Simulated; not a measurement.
# Neighbours in Lu₂Pt₂O₇, shell by shell

Lu₂Pt₂O₇ in the cubic space group Fd3̄m; a = 10.048 Å. This is the relaxed structure, by PBEsol.

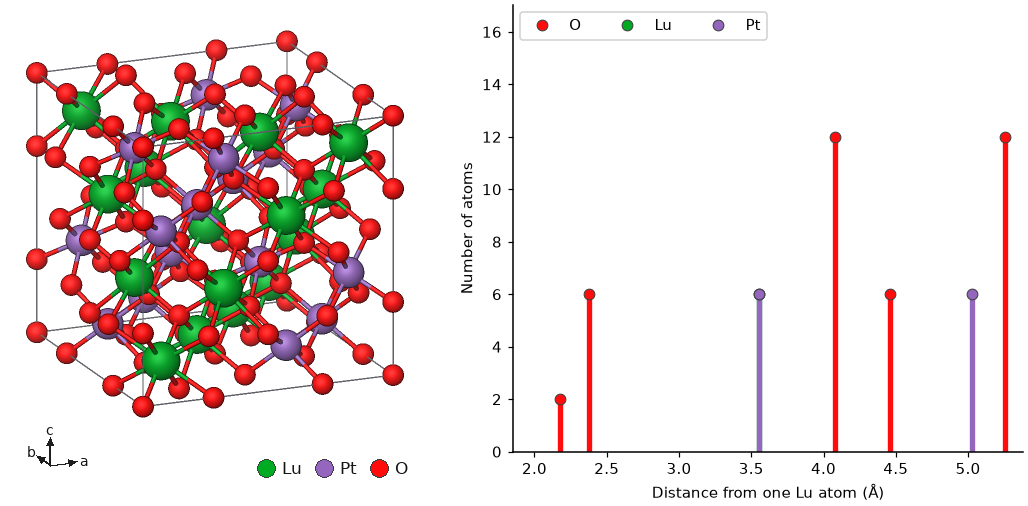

Counting outward from one Lu, the atoms come in shells: 2 O at 2.18 Å, 6 O at 2.38 Å, 6 Lu at 3.55 Å and 6 Pt at 3.55 Å. A pair distribution function has its peaks at these distances, each broadened by the atoms' motion. The nearest other Lu atoms lie 3.55 Å away, 1.63 times as far as the first shell.

| distance (Å) | element | atoms |
| --- | --- | --- |
| 2.175 | O | 2 |
| 2.375 | O | 6 |
| 3.552 | Lu | 6 |
| 3.552 | Pt | 6 |
| 4.080 | O | 12 |
| 4.458 | O | 6 |
| 5.024 | Pt | 6 |
| 5.259 | O | 12 |

The run says nothing on whether this crystal structure is the stable one.

The run (cell relaxation, PBEsol, Lu2Pt2O7, 22 atoms, k-mesh 5×5×5, cutoff 420 eV) took 62 s on 2 threads of Arm Neoverse V2, shared host.
